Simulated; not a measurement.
**C₂H₈BNSi: single points with varied inputs**

How do the results and run time of C₂H₈BNSi respond when the settings are drawn wide?

Method: the settings change from run to run; program: unnamed code, Gaussian basis.

**1. The geometry**

An earlier PBE0-D4 in a triple-zeta def2 set relaxation fixed the geometry.

13 atoms, charge 0, spin multiplicity 1.

Atoms are counted from 1 here; the program's logs count them from 0.

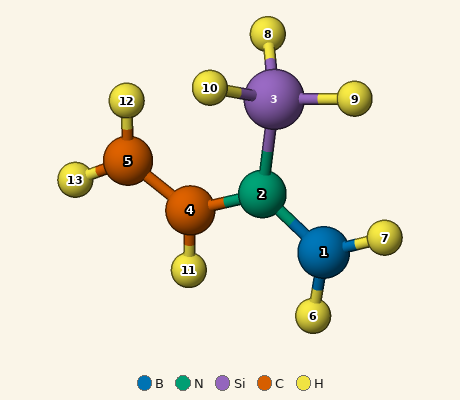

The geometry (boron blue, nitrogen teal, silicon purple, carbon orange, hydrogen yellow); atoms are numbered from 1 in the order of the file.

**2. rPW86-PBE/cc-pVTZ-DK**

This run has charge -1, multiplicity 2, coordinates scaled by 1.05, density fitting with cc-pVTZ-jkfit, finite nuclei, D3(BJ) with three-body dispersion, relativity set to none.

Contents of in.yaml:

```yaml
crystal:
  periodic: [false, false, false]
  atoms:
    - {symbol: B, position_ang: [-1.760269, 0.889624, 0.509905]}
    - {symbol: N, position_ang: [-0.478202, 0.246771, 0.152757]}
    - {symbol: Si, position_ang: [0.969877, 0.300830, 1.308605]}
    - {symbol: C, position_ang: [-0.335170, -0.450721, -1.137760]}
    - {symbol: C, position_ang: [0.811565, -1.097321, -1.600206]}
    - {symbol: H, position_ang: [-2.715900, 0.827999, -0.304786]}
    - {symbol: H, position_ang: [-1.867313, 1.479505, 1.611457]}
    - {symbol: H, position_ang: [1.394169, -1.150137, 1.690272]}
    - {symbol: H, position_ang: [0.526900, 1.090970, 2.568077]}
    - {symbol: H, position_ang: [2.173979, 1.005292, 0.612290]}
    - {symbol: H, position_ang: [-1.281495, -0.426021, -1.773237]}
    - {symbol: H, position_ang: [1.780700, -1.150535, -1.005054]}
    - {symbol: H, position_ang: [0.802685, -1.602796, -2.616780]}
basis:
  gaussian: {orbitals: cc-pVTZ-DK, fitting: {mean_field: cc-pVTZ-jkfit}, nuclear_model: gaussian}
total_charge: -1
magnetization: {spin_polarized: true, initial_magnetization: 1}
hamiltonian: {xc: {name: rPW86-PBE}, dispersion: d3bjatm, pseudopotentials: {relativity: none}}
output: {forces: true}
```

Launch:

```
> dft run in.yaml --threads 2 --pin off --events-out ev --progress --plain --max-ram 22528MiB --backend cpu
```

What it wrote, cut to the lines that bear on the results:

```text
Functional definition: rPW86-PBE
  name "rPW86-PBE"
  cite "Murray, Lee & Langreth, J. Chem. Theory Comput. 5, 2754 (2009) doi:10.1021/ct900365q"
  cite "Perdew, Burke & Ernzerhof, Phys. Rev. Lett. 77, 3865 (1996) doi:10.1103/PhysRevLett.77.3865"
  parent pbe
[...]
677 factors; integrals over basis functions are off by at most 7.4e-1 eV
[...]
mean field -12264.31875264 eV, -450.7054011057 hartree, gradient 1.1e-5 eV, S^2 0.755881; 6 other end points of the search recorded, 0 dependent functions left out
[...]
reference -12264.31888517 eV, -450.7054059761 hartree; 24, 23 occupied and 242, 243 virtual orbitals, 677 factors
WARN: the results are in doubt because the basis set is contracted for relativity, which is off
Total energy: -12264.61036410 eV, -450.7161176293 hartree
Atom 0 at    -1.760269     0.889624     0.509905 Å, force    -0.916819     0.658386     0.652479 eV/Å
Atom 1 at    -0.478202     0.246771     0.152757 Å, force     1.239775    -1.242841    -1.586363 eV/Å
Atom 2 at     0.969877     0.300830     1.308605 Å, force    -1.327693    -0.026291    -1.013720 eV/Å
Atom 3 at    -0.335170    -0.450721    -1.137760 Å, force    -0.031397     0.705990     1.388222 eV/Å
Atom 4 at     0.811565    -1.097321    -1.600206 Å, force     0.457769    -0.352272    -0.372478 eV/Å
Atom 5 at    -2.715900     0.827999    -0.304786 Å, force     0.725371     0.032755     0.590355 eV/Å
Atom 6 at    -1.867313     1.479505     1.611457 Å, force     0.117940    -0.442863    -0.799871 eV/Å
Atom 7 at     1.394169    -1.150137     1.690272 Å, force    -0.086830     0.856810    -0.122908 eV/Å
Atom 8 at     0.526900     1.090970     2.568077 Å, force     0.385850    -0.501228    -0.723034 eV/Å
Atom 9 at     2.173979     1.005292     0.612290 Å, force    -0.551337    -0.427626     0.519517 eV/Å
Atom 10 at    -1.281495    -0.426021    -1.773237 Å, force     1.201115     0.035802     0.940782 eV/Å
Atom 11 at     1.780700    -1.150535    -1.005054 Å, force    -1.260747     0.064433    -0.783868 eV/Å
Atom 12 at     0.802685    -1.602796    -2.616780 Å, force     0.047003     0.638945     1.310887 eV/Å
Dipole moment:     0.963816    -0.295403     0.107068 e Å
In doubt: the basis set is contracted for relativity, which is off
```

It took 22 s on 2 threads of AMD EPYC 7R13, shared host; peak memory 0.77 GiB.

Largest force 2.366 eV/Å, ⟨S²⟩ 0.756. The log holds a warning on this run.

**3. B2GP-PLYP/x2c-TZVPPall**

This run has charge +1, multiplicity 2.

Contents of in.yaml:

```yaml
crystal:
  periodic: [false, false, false]
  atoms:
    - {symbol: B, position_ang: [-1.676447, 0.847261, 0.485624]}
    - {symbol: N, position_ang: [-0.455431, 0.235020, 0.145483]}
    - {symbol: Si, position_ang: [0.923693, 0.286505, 1.246290]}
    - {symbol: C, position_ang: [-0.319210, -0.429258, -1.083581]}
    - {symbol: C, position_ang: [0.772919, -1.045068, -1.524005]}
    - {symbol: H, position_ang: [-2.586572, 0.788571, -0.290273]}
    - {symbol: H, position_ang: [-1.778394, 1.409052, 1.534721]}
    - {symbol: H, position_ang: [1.327780, -1.095369, 1.609783]}
    - {symbol: H, position_ang: [0.501810, 1.039019, 2.445787]}
    - {symbol: H, position_ang: [2.070456, 0.957421, 0.583133]}
    - {symbol: H, position_ang: [-1.220472, -0.405734, -1.688797]}
    - {symbol: H, position_ang: [1.695905, -1.095747, -0.957195]}
    - {symbol: H, position_ang: [0.764462, -1.526472, -2.492171]}
basis:
  gaussian: {orbitals: x2c-TZVPPall}
total_charge: 1
magnetization: {spin_polarized: true, initial_magnetization: 1}
hamiltonian: {xc: {name: B2GP-PLYP}}
```

Launch:

```
> dft run in.yaml --threads 2 --pin off --events-out ev --progress --plain --max-ram 22528MiB --backend cuda --devices 0, --max-vram 18GiB
```

What it wrote, cut to the lines that bear on the results:

```text
Functional definition: B2GP-PLYP
  name "B2GP-PLYP"
  cite "Karton, Tarnopolsky, Lamère, Schatz & Martin, J. Phys. Chem. A 112, 12868 (2008) doi:10.1021/jp801805p"
  cite "Becke, Phys. Rev. A 38, 3098 (1988) doi:10.1103/PhysRevA.38.3098"
  cite "Lee, Yang & Parr, Phys. Rev. B 37, 785 (1988) doi:10.1103/PhysRevB.37.785"
[...]
1618 factors; integrals over basis functions are off by at most 1.0e-3 eV
[...]
mean field -12242.56320442 eV, -449.9058994550 hartree, gradient 7.8e-6 eV, S^2 0.774467; 2 other end points of the search recorded, 0 dependent functions left out
9 core orbitals not correlated: weight in the atoms' cores, before any rotation towards them, 1.000 or more for the frozen orbitals, at most 0.000 for the correlated occupied ones
reference -12242.56334874 eV, -449.9059047586 hartree; 14, 13 occupied and 255, 256 virtual orbitals, 1618 factors
second order -22.30912482 eV of doubles, -0.00000000 eV of singles
Total energy: -12250.59463367 eV, -450.2010490362 hartree
Relativity: scalar
```

It took 7 s on 1 × H100 (card shared with other runs) with 2 threads of AMD EPYC 7R13, shared host; peak host memory 1.3 GiB.

⟨S²⟩ 0.774.

**4. CCSD(T)/aug-cc-pVDZ**

Set apart from the defaults: atoms shaken by 0.15 Å.

Contents of in.yaml:

```yaml
crystal:
  periodic: [false, false, false]
  atoms:
    - {symbol: B, position_ang: [-1.611955, 1.026562, 0.625462]}
    - {symbol: N, position_ang: [-0.490469, 0.326280, -0.000254]}
    - {symbol: Si, position_ang: [0.701647, 0.130061, 1.287718]}
    - {symbol: C, position_ang: [-0.323763, -0.507650, -1.197811]}
    - {symbol: C, position_ang: [0.832604, -0.988335, -1.390558]}
    - {symbol: H, position_ang: [-2.467723, 0.945185, -0.390662]}
    - {symbol: H, position_ang: [-1.915410, 1.233189, 1.495276]}
    - {symbol: H, position_ang: [1.794367, -1.047701, 1.504316]}
    - {symbol: H, position_ang: [0.529774, 1.107600, 2.205622]}
    - {symbol: H, position_ang: [1.825296, 0.891091, 0.559582]}
    - {symbol: H, position_ang: [-0.846399, -0.371895, -1.746293]}
    - {symbol: H, position_ang: [1.649622, -1.084997, -0.957598]}
    - {symbol: H, position_ang: [0.832618, -1.700145, -2.458356]}
basis:
  gaussian: {orbitals: aug-cc-pVDZ}
hamiltonian: {xc: {name: HF}}
correlation: {method: ccsd_t}
```

Launched as before.

What it wrote, cut to the lines that bear on the results:

```text
Functional definition: HF
  name "HF"
  cite "Fock, Z. Phys. 61, 126 (1930) doi:10.1007/BF01340294"
  parent pbe
[...]
1884 factors; integrals over basis functions are off by at most 5.5e-4 eV
[...]
mean field -12194.74871059 eV, -448.1487492165 hartree, gradient 3.4e-6 eV, S^2 0.000000; 0 other end points of the search recorded, 0 dependent functions left out
9 core orbitals not correlated: weight in the atoms' cores, before any rotation towards them, 1.000 or more for the frozen orbitals, at most 0.000 for the correlated occupied ones
reference -12194.74871059 eV, -448.1487492165 hartree; 14, 14 occupied and 168, 168 virtual orbitals, 1884 factors
second order -17.90839012 eV of doubles, -0.00000000 eV of singles
cycle   1  -18.83099256 eV  change   -9.2e-1 eV  update   1.2e-1
[...]
cycle  10  -19.59021488 eV  change    3.2e-5 eV  update   2.0e-5
perturbative correction -0.75237622 eV, -0.0276493159 hartree
Total energy: -12215.09130169 eV, -448.8963256507 hartree
```

Wall time 4.2 s (1 × H100 (card shared with other runs) with 2 threads of AMD EPYC 7R13, shared host); peak host memory 0.83 GiB.

T1 0.016.

**5. B2PLYP/aug-cc-pVTZ**

This run has atoms shaken by 0.03 Å.

Contents of in.yaml:

```yaml
crystal:
  periodic: [false, false, false]
  atoms:
    - {symbol: B, position_ang: [-1.708344, 0.779652, 0.495662]}
    - {symbol: N, position_ang: [-0.433568, 0.236939, 0.175505]}
    - {symbol: Si, position_ang: [0.883869, 0.228192, 1.275975]}
    - {symbol: C, position_ang: [-0.310565, -0.383055, -1.103526]}
    - {symbol: C, position_ang: [0.792334, -1.052109, -1.546049]}
    - {symbol: H, position_ang: [-2.558818, 0.807896, -0.305698]}
    - {symbol: H, position_ang: [-1.773924, 1.381546, 1.485051]}
    - {symbol: H, position_ang: [1.338240, -1.083923, 1.650563]}
    - {symbol: H, position_ang: [0.500923, 1.009367, 2.397996]}
    - {symbol: H, position_ang: [2.089764, 0.976660, 0.567720]}
    - {symbol: H, position_ang: [-1.189987, -0.385991, -1.653153]}
    - {symbol: H, position_ang: [1.713726, -1.114651, -0.970481]}
    - {symbol: H, position_ang: [0.800220, -1.499878, -2.436622]}
basis:
  gaussian: {orbitals: aug-cc-pVTZ}
hamiltonian: {xc: {name: B2PLYP}}
```

The command is unchanged.

What it wrote, cut to the lines that bear on the results:

```text
Functional definition: B2PLYP
  name "B2PLYP"
  cite "Grimme, J. Chem. Phys. 124, 034108 (2006) doi:10.1063/1.2148954"
  cite "Becke, Phys. Rev. A 38, 3098 (1988) doi:10.1103/PhysRevA.38.3098"
  cite "Lee, Yang & Parr, Phys. Rev. B 37, 785 (1988) doi:10.1103/PhysRevB.37.785"
[...]
2350 factors; integrals over basis functions are off by at most 9.3e-4 eV
[...]
mean field -12236.05264030 eV, -449.6666406366 hartree, gradient 7.8e-6 eV, S^2 0.000000; 0 other end points of the search recorded, 0 dependent functions left out
9 core orbitals not correlated: weight in the atoms' cores, before any rotation towards them, 1.000 or more for the frozen orbitals, at most 0.000 for the correlated occupied ones
reference -12236.05285749 eV, -449.6666486182 hartree; 14, 14 occupied and 395, 395 virtual orbitals, 2350 factors
second order -25.79286062 eV of doubles, -0.00000000 eV of singles
Total energy: -12243.01692986 eV, -449.9225735573 hartree
```

Run time: 5.5 s. Hardware: 1 × H100 (card shared with other runs) with 2 threads of AMD EPYC 7R13, shared host; peak host memory 2.4 GiB.

(Part 1 of 2 ends here.)
